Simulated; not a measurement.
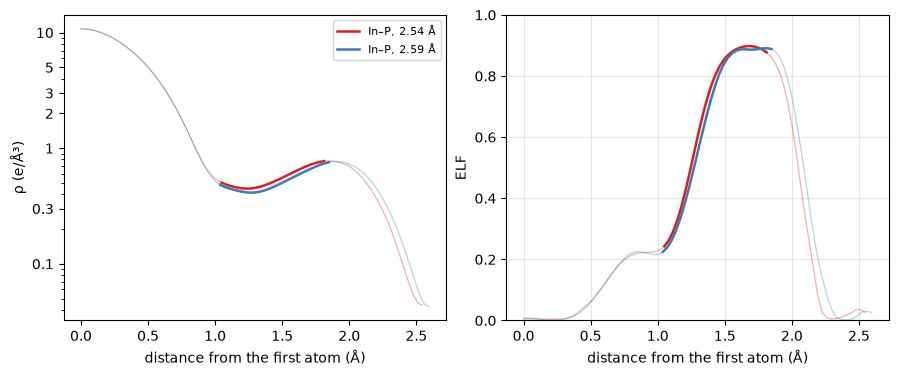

Figure 1: InP. Valence pseudo-density and ELF along straight lines between neighbouring atoms. Thin, pale parts lie inside the atomic spheres.

Space group P1; a point of a scan over the structure, not its minimum; a structure from a database of computed crystals, not necessarily the ambient phase; not relaxed (largest force 0.3 eV/Å); PAW files of the earlier set (soft_1).

These are results of an electronic-structure code, DFT PBEsol, scalar-relativistic, plane waves, PAW, not measurements.

In a PAW calculation such maps are meaningful between the atoms, not at the nuclei.

> Compare the contacts.

In–P (2.54 Å): ρ is about 0.45 e/Å³ halfway; the ELF peaks at about 0.90 in the valence shell of P, 0.9 Å from its nucleus, and is about 0.55 at the midpoint.
In–P (2.59 Å): ρ at the midpoint is about 0.41 e/Å³; the ELF peaks at about 0.90 in the valence shell of P, 0.8 Å from its nucleus, and is about 0.55 at the midpoint.

The PBEsol single point behind this (8 atoms in its input) needed 49 s of wall time on 2 threads of Arm Neoverse N1, with a peak memory of 0.59 GiB. The host was shared, so the time is rough. The program was a development build.
